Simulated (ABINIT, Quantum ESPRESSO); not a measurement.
# One crystal, two programs: phonons of Cs

Cs (space group Im3̄m, No. 229). All runs use PBE. The cells differ a little: a = 6.163 Å (ABINIT) and a = 6.157 Å (Quantum ESPRESSO).

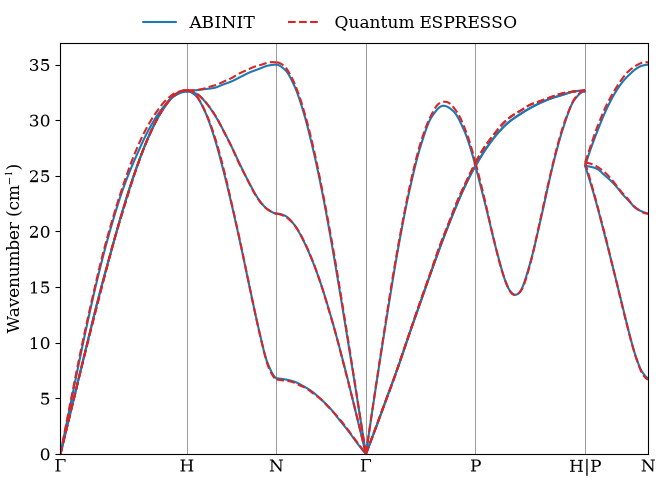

| branch at N | ABINIT (cm⁻¹) | Quantum ESPRESSO (cm⁻¹) |
| --- | --- | --- |
| 1 | 6.8 | 6.7 |
| 2 | 21.6 | 21.6 |
| 3 | 35.0 | 35.2 |

At the labelled points that lie on all the meshes, no frequency differs by more than 0.2 cm⁻¹, or 0.6 % of the highest one. Besides the program, at least the smearing, the cutoffs, the k-point meshes and the mesh or supercell behind the force constants differ between the runs. At points that aren't on all the meshes interpolation adds differences of its own.

Unless a measurement is named, the values are calculated.

Wall times in the study that this comes from, which may hold more runs than are used here (PBE, Cs, 1 atom), on shared hosts:

| program | run | k-mesh | cutoff | q-mesh | hardware | wall time |
| --- | --- | --- | --- | --- | --- | --- |
| Quantum ESPRESSO's pw.x | SCF | 8×8×8 | 55 Ry | – | 4 MPI ranks of Arm Neoverse V1 | 9.3 s |
| Quantum ESPRESSO's ph.x | phonons by linear response | 8×8×8 | 55 Ry | 4×4×4 | 4 MPI ranks of Arm Neoverse V1 | 25 min |
| Quantum ESPRESSO's matdyn.x | phonon dispersion | 8×8×8 | 55 Ry | 4×4×4 | 1 thread of Arm Neoverse V1 | 0.46 s |

Each time is that of one step. Some steps read the files of earlier runs, which need not all be listed here.

[This study's Quantum ESPRESSO runs used version 7.5.]
